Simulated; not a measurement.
# V_S (−1) in a 24-atom cell of CdS (F-43m), part 2 of 2

One charge state (−1) of a vacancy in CdS (F-43m), run in a cell of 24 host atoms with 1 S taken out.

Plane-wave PAW DFT, r2SCAN; relaxation and single points of a defect supercell at fixed charge in a uniform background.

So far: The starting structure; Geometry, r2SCAN.

## Step 2: Geometry, r2SCAN (continued)

Level of this step: plane-wave PAW DFT, r2SCAN; relaxation of all atoms of a defect supercell at fixed charge in a uniform background; PAW set soft_1.

Step by step:

| step | energy less that of the first step (eV) | largest force component (eV/Å) |
| --- | --- | --- |
| 1 | 0.0000 | 0.6700 |
| 2 | -0.6476 | 0.4136 |
| 3 | -0.9291 | 0.2346 |
| 4 | -1.0227 | 0.1110 |
| 5 | -1.0535 | 0.1165 |
| 6 | -1.0717 | 0.0842 |
| 7 | -1.0910 | 0.0706 |
| 8 | -1.1066 | 0.0497 |
| 9 | -1.1172 | 0.0407 |
| 10 | -1.1163 | 0.0384 |
| 11 | -1.1195 | 0.0103 |
| 12 | -1.1195 | 0.0086 |

Relaxation step 10 was tried and not accepted.

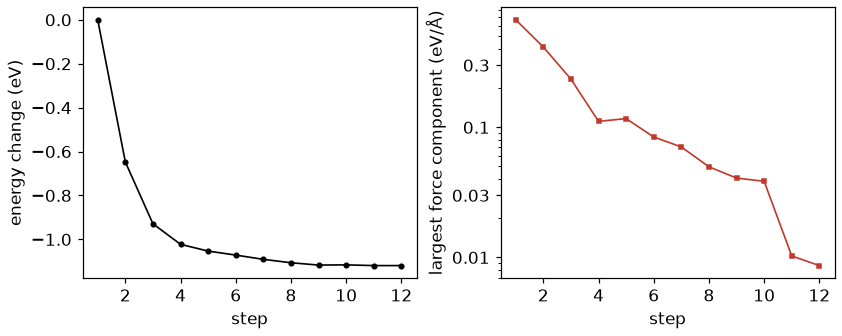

Energy and largest force along the relaxation.

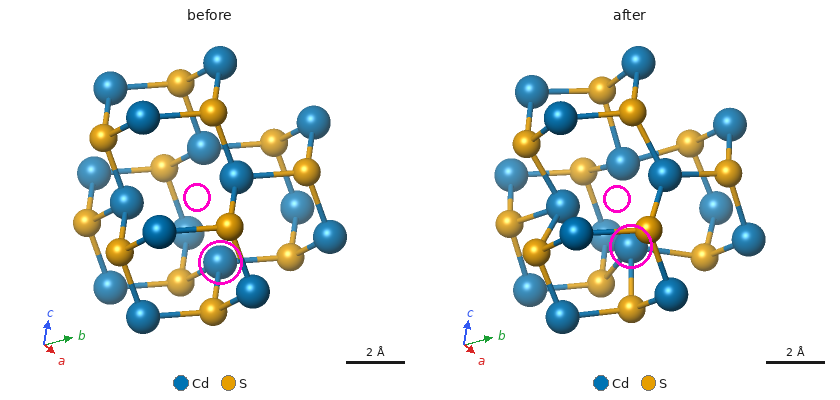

Before and after: the atoms that start within 5 Å of the centre. Cd20, which moves most, is ringed if it is among them. A ring with no atom in it marks the empty centre.

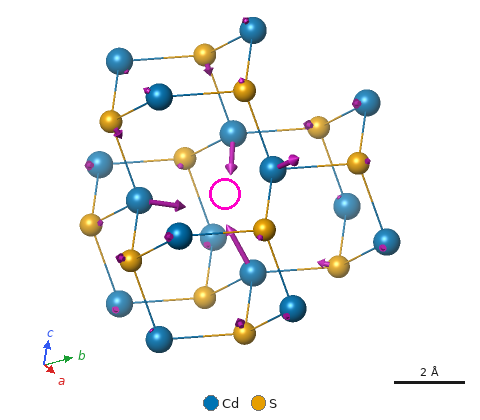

Displacements in the relaxation from the typed sites near the centre, exaggerated, the mean shift taken out; the longest in the cell stands for 0.68 Å. A ring marks the centre wherever it is empty.

The atoms that moved most (Å, from the sites as typed, ahead of the random displacement, the mean shift of all atoms taken out):

```csv
atom,dx,dy,dz,length
Cd20,0.316,0.317,-0.513,0.681
Cd16,0.230,-0.406,0.371,0.596
Cd10,-0.404,0.229,0.370,0.594
Cd22,0.306,0.305,0.324,0.540
S7,-0.072,0.071,-0.166,0.195
S17,-0.129,-0.077,0.123,0.195
S13,0.071,-0.071,-0.166,0.194
S11,-0.076,-0.130,0.122,0.194
```

Final coordinates:

```xyz
23
Lattice="0.0000 5.8787 5.8787 5.8787 0.0000 5.8787 8.8180 8.8180 0.0000" Properties=species:S:1:pos:R:3 pbc="T T T"
Cd   -0.0205   -0.0388    0.0566
S     4.4224    4.4063    4.4251
Cd    2.9558    2.9392   -0.0392
Cd    5.8063    5.7899   -0.1305
S    10.3459   10.3285    4.3658
Cd    2.9726   -0.0230    2.8368
S     7.2816    4.4681    7.1846
Cd    5.8019    2.8675    2.9084
S    10.3410    7.2739    7.3774
Cd    8.4186    6.0957    3.3119
S    13.1557   10.1455    7.4734
Cd   -0.0067    2.9552    2.8370
S     4.4850    7.2656    7.1846
Cd    2.8845    5.7857    2.9073
S     7.2901   10.3226    7.3765
Cd    6.1141    8.4003    3.3132
S    10.1635   13.1377    7.4744
Cd    2.9714    2.9541    5.9944
S     7.3100    7.2929   10.2808
Cd    6.1997    6.1835    5.3680
S    10.2424   10.2254   10.1315
Cd    9.1285    9.1106    6.2056
S    13.2252   13.2086   10.2610
```

The largest force component ends at 0.0086 eV/Å, within the tolerance of 0.02 eV/Å. The energy fell by 1.12 eV, counted from the randomly displaced start.

Neighbours of the ideal centre at the end:

```csv
atom,distance (Å)
Cd20,1.896
Cd16,1.957
Cd10,1.979
Cd22,3.083
S11,3.969
S17,3.981
S13,3.989
S7,4.001
```

## Step 3: Single point on the relaxed structure

This run also reports how far each state near the gap is spread, and the spin density at the nuclei.

qm1_M1.point/input.yaml reads:

```yaml
crystal:
  checkpoint: "../qm1_M1.relax.run"
  host: checkpoint
total_charge: -1
basis:
  ecutwfc: 500
  xc_grid: 2
hamiltonian:
  xc: r2scan
  pseudopotentials: { kind: paw, paw: { folder: soft_1 } }
kpoints:
  mp_grid: { grid: [2, 2, 2], shift: [0.5, 0.5, 0.5] }
magnetization:
  spin_polarized: true
  initial_magnetization: 1
  spin_locking: { lock_magnetization: hard }
scf:
  occupations: { method: fixed }
  max_iter: 80
output:
  forces: true
  eigenvalues: true
  charged_corrections:
    epsilon: 6.49
    static_epsilon: 10.34
    defect_position: [0.375, 0.375, 0.583333]
  eigenstates: { localisation: true }
  populations: true
  efg: {}
checkpoint:
  read: "../qm1_M1.relax.run"
  write: "../qm1_M1.point.run"
  compress: false
  write_wavefunctions: false
  write_every: 100000
```

Run with:

```sh
$ dft run input.yaml --threads 4 --pin off --max-ram 7536MiB --backend cpu --events-out ev --progress --plain --runs-dir out
```

Numbers of over 12 decimals in the logs are rounded to 6 here.

Log:

```text
[...]
crystal.checkpoint: the structure is that of <dir>, a `relax` run, at its step 12: its result, under r2scan at a charge of -1 e; 23 atoms read, 0 with a starting moment; crystal.structure_sha256 for this input is
Cd: output.efg is read without spin–orbit coupling, which moves field gradients at and beside such atoms by some per cent and up to a factor of two; PAW files take it under magnetization.noncollinear and magnetization.spin_orbit
[...]
Crystal: 23 atoms, lattice volume = 609.484 Å³
Basis set: ecut = 500 eV, 15465 PW (Γ), exchange–correlation on 128×128×192 points (8 copies of the dense FFT grid, shifted against one another)
Bands: 185, of which v1, the nominal top of the filled ones, is band 154 counted from 1 (153 counted from 0)
Symmetry: 1 space group operations
[...]
k-points: 4 of 8 (time reversal used)
[...]
Stability of the state it starts from, as read at its close in the collinear treatment: not read, because the mixer in use, unlike msr1, does not test its closes by its own steps (another_mixer); its run was given moments
Starting moments: Σ|m| = 1 μB on 23 of 23 sites; this step starts from the density that it was given
[...]
SCF iter   1: F=—  HF=-109191.019098 eV  |F-HF|=—  |Δ(HF+E_count)|=         —  Δρ=6.63e-7 (↑6.63e-7 ↓6.55e-7)  dr2=1.07e-8  dr2_τ=7.55e-11  dr2_m=1.15e-11  M=1.000 μB ∫|m|=1.047 μB  β_m=1.20  ethr=1.10e-11  ⟨swp⟩=3.5  Hψ=3684  notcnv=0
[...]
SCF iter   2: F=-109191.019098 eV  HF=-109191.019098 eV  |F-HF|=5.21e-9  |Δ(HF+E_count)|=   3.03e-9  Δρ=5.19e-7 (↑5.14e-7 ↓5.19e-7)  dr2=6.97e-9  dr2_τ=4.51e-11  dr2_m=1.14e-12  M=1.000 μB ∫|m|=1.047 μB  ethr=3.48e-12  ⟨swp⟩=2.0  Hψ=2740  notcnv=0
SCF 1 converged in 2 iterations: F = -109191.019098 eV  dr2 = 6.97e-9
[...]
this state was not tested for a lower state beside it, because the mixer in use, unlike msr1, does not test its closes by its own steps (another_mixer; see scf.mixing.algorithm and scf.lower_state_search)
SCF converged after 2 iterations
Magnetization: 1.0000 μB (154.0000 up, 153.0000 down)
Absolute magnetization: 1.0598 μB (∫|ρ↑−ρ↓|, with the PAW one-centre terms)
[...]
Per-site moments (μB) at R_I (Å): [(0.00326565, 1.055297), (0.024301, 1.057427), (0.002314, 1.050138), [... 20 left out ...]
Free energy (F): -109191.019098 eV
[...]
Internal energy: -109191.019098 eV  (E = F + TS)
E sigma→0 (E₀):  -109191.019098 eV
Fermi energy:    8.265303 (↑ 8.371523, ↓ 6.050779) eV
[...]
--- Forces (eV/Å), atoms counted from 1 ---
  atom   1  Cd     0.00090313     0.00077487     0.00015834
  atom   2  S      0.00281913     0.00149569    -0.00019262
  [... 4 atoms left out ...]
  atom   7  S      0.00117291    -0.00135771    -0.00292491
  [... 1 atom left out ...]
  atom   9  S     -0.00465889     0.00145713    -0.00128900
  atom  10  Cd    -0.00075622    -0.00580449    -0.00382611
  atom  11  S     -0.00185177     0.00629550     0.00254002
  [... 1 atom left out ...]
  atom  13  S     -0.00237716    -0.00120160    -0.00192608
  [... 1 atom left out ...]
  atom  15  S      0.00540860    -0.00229332    -0.00054399
  atom  16  Cd    -0.00463264     0.00373934    -0.00483461
  atom  17  S      0.00635549     0.00069809    -0.00229629
  [... 2 atoms left out ...]
  atom  20  Cd     0.00059602    -0.00139615     0.00110117
  [... 1 atom left out ...]
  atom  22  Cd    -0.00460889    -0.00039786     0.00233827
  [... 1 atom left out ...]
  max |Σ_I F_I| component: 1.27e-3 eV/Å
--- PAW observables at the nuclei: V_zz in 10²¹ V/m², potentials from the cell's mean, atoms counted from 1 ---
  [... 12 lines on atoms farther from the defect left out ...]
  atom   7  S  V_zz =    -2.105187   η = 0.9991   by run symmetry: allowed
            electrostatic potential = -1632.660272 V   contact ρ = 19868.805950 e/Å³   contact ρ_s (e/Å³): all electrons +0.927785, valence +0.907642
  [... 2 lines on atoms farther from the defect left out ...]
  atom   9  S  V_zz =    +3.256763   η = 0.4460   by run symmetry: allowed
[...]
atom  10  Cd V_zz =    -5.831616   η = 0.3568   by run symmetry: allowed
[...]
atom  11  S  V_zz =    +2.321116   η = 0.6666   by run symmetry: allowed
[...]
atom  13  S  V_zz =    -2.108183   η = 0.9992   by run symmetry: allowed
[...]
atom  15  S  V_zz =    +3.261106   η = 0.4479   by run symmetry: allowed
[...]
atom  16  Cd V_zz =    -5.867626   η = 0.3527   by run symmetry: allowed
[...]
atom  17  S  V_zz =    +2.320506   η = 0.6609   by run symmetry: allowed
[...]
atom  20  Cd V_zz =    -7.482595   η = 0.2273   by run symmetry: allowed
[...]
atom  22  Cd V_zz =   +24.168937   η = 0.1001   by run symmetry: allowed
[...]
--- Charged-cell corrections in eV (Makov–Payne, q = -1.000 e, ε = 6.490 of the electrons, 10.340 with the ions) ---
[...]
E_corr1          = +0.364690  (monopole, q²α_M/2εL)
  F Makov-Payne    = n/a  (the rows are of the electrons' constant alone; dft place-levels tells what screens the charge)
[...]
--- Band table (eV; the first three rows and the last of 8) ---
[...]
[... further k-points left out ...]
--- Löwdin populations: 23 sites ---
  site symbol       q [e]    m [muB]
     0     Cd     18.7369     0.0151
     1      S      7.1391     0.0276
  [... 4 atoms left out ...]
     6      S      7.1228     0.0152
  [... 1 atom left out ...]
     8      S      7.1420     0.0348
     9     Cd     19.0996     0.1597
    10      S      7.1316     0.0273
  [... 1 atom left out ...]
    12      S      7.1228     0.0152
  [... 1 atom left out ...]
    14      S      7.1422     0.0348
    15     Cd     19.1001     0.1591
    16      S      7.1316     0.0274
  [... 2 atoms left out ...]
    19     Cd     19.0712     0.0714
  [... 1 atom left out ...]
    21     Cd     18.8116     0.0497
  [... 1 atom left out ...]
  spilling = 0.008145 (of n_electrons = 307.000000)
```

Run time: 48 s. Hardware: 4 threads of Arm Neoverse V1, shared host; peak memory 3.1 GiB; 3.1 min of CPU time.

States next to the filling edge at the first k-point, on the run's own zero (eigenstates.tsv). The participation number counts the atoms that a state is spread over, of 23; bands count from 0.

```
spin  band  energy (eV)  occupation  participation  largest share on  share
down   147        5.216        1.00           13.5               S13   0.12
down   148        5.248        1.00           11.0               S11   0.14
down   149        5.439        1.00           14.3                S7   0.11
down   150        5.677        1.00           16.7               S21   0.11
down   151        5.768        1.00           13.0               S19   0.12
down   152        5.775        1.00           16.4               S21   0.10
down   153        8.447        0.00           20.6              Cd22   0.10
down   154        9.094        0.00           14.0              Cd20   0.18
down   155        9.282        0.00           10.0              Cd22   0.24
down   156        9.361        0.00            8.4              Cd16   0.19
down   157        9.850        0.00           19.1              Cd18   0.11
  up   148        5.225        1.00           11.1               S11   0.14
  up   149        5.419        1.00           14.3                S7   0.11
  up   150        5.592        1.00           16.8              Cd16   0.08
  up   151        5.733        1.00           13.9               S21   0.14
  up   152        5.749        1.00           12.9               S19   0.12
  up   153        8.371        1.00           20.0              Cd22   0.11
  up   154        8.987        0.00           13.0              Cd20   0.18
  up   155        9.118        0.00            7.4              Cd16   0.21
  up   156        9.175        0.00            9.9              Cd22   0.25
  up   157        9.789        0.00           18.9              Cd18   0.11
  up   158        9.961        0.00           19.9              Cd18   0.07
```

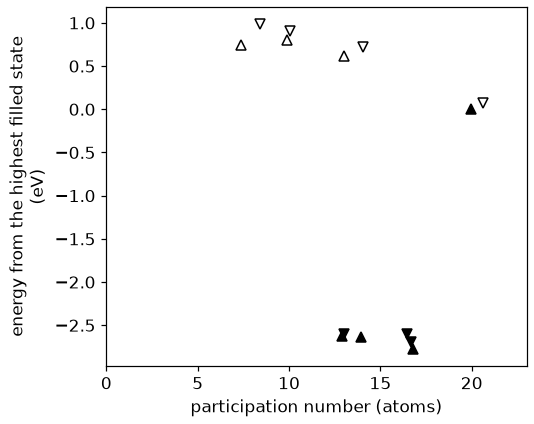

States next to the filling edge at the first k-point: energy against spread. Filled marks are occupied, open marks empty; triangles up and down are the spins.

Valence electrons by atom (Löwdin), nearest atoms first, with the excess over far atoms of the same element, which can also hold differences between inequivalent host sites (the log counts sites from 0):

```csv
atom,distance from the centre (Å),electrons,excess
Cd20,1.90,19.071,0.326
Cd16,1.96,19.100,0.355
Cd10,1.98,19.100,0.355
Cd22,3.08,18.812,0.067
S11,3.97,7.132,-0.001
S17,3.98,7.132,-0.001
S13,3.99,7.123,-0.010
S7,4.00,7.123,-0.010
```

The largest moments in the atoms' spheres: Cd10 0.07, Cd16 0.07, Cd20 0.04, S15 0.03, S9 0.03, S2 0.02 μB.

Contact couplings A = (2/3) μ0 ge μB gN μN ρs / (2S h), for each element's most abundant magnetic isotope:

```csv
atom,isotope,distance from the centre (Å),contact spin density (e/Å³),A (MHz)
Cd10,111Cd,1.98,17.2,-2431.4
Cd16,111Cd,1.96,17.2,-2425.4
Cd20,111Cd,1.90,7.48,-1054.6
Cd18,111Cd,6.33,4.89,-690.2
Cd22,111Cd,3.08,4.71,-664.7
Cd6,111Cd,4.93,2.49,-351.8
Cd12,111Cd,4.92,2.49,-351.3
Cd8,111Cd,4.85,1.17,-165.3
Cd14,111Cd,4.86,1.17,-165.2
Cd4,111Cd,4.78,1.11,-157.2
```

## Step 4: Outcome

```json
{
  "charge": "−1",
  "total moment": "1.00 μB, locked in the input",
  "energy gained in the first finished relaxation of this state as set up": "1.12 eV, from the randomly displaced start",
  "largest displacement from the ideal sites": "0.68 Å",
  "atoms nearest to the centre": "Cd 1.90, Cd 1.96, Cd 1.98, Cd 3.08, S 3.97, S 3.98, S 3.99, S 4.00 Å",
  "states at the filling edge": "highest filled above lowest empty"
}
```

At charge −1 the cell relaxes by 1.12 eV from its start (a figure that depends in part on that start) in its first finished relaxation; after the last one (r2SCAN) atoms stand up to 0.68 Å from the ideal sites. The energy fell by 1.120 eV from the randomly displaced start; against the sites as typed, Cd20 ends farthest off, by 0.68 Å, once the mean shift is taken out. Atoms in the farther half of the cell moved by 0.11 Å (median): the host may distort by itself, the coarse k-points may move its atoms, or the cell is too small for the defect's strain, so these moves and energies may not be those of an isolated defect. Under r2SCAN at a 2×2×2 shifted mesh, the highest filled level lies above the lowest empty one, over k-points or spin channels, which fixed occupations don't describe. Keep in mind: the images are only 8.3 Å apart; r2SCAN makes the gap too small and tends to spread out bound carriers; spin–orbit coupling, which can matter with heavy atoms, is left out.

[Logs are printed without paths, hosts, clocks, repeated set-up lines and the standing remarks that a program may print on its own settings, such as how far it seeks lower states.]

[Hosts, paths, dates, database ids (printed as entryN), source tags and the programs' standing remarks are cut or masked in the printed files.]

[A defect's name tells the site on which it was built; relaxed atoms can leave that site.]

[For some hosts the program warned that the k-mesh of the response run may be too coarse for force constants and the static dielectric constant; such warnings are not shown here.]
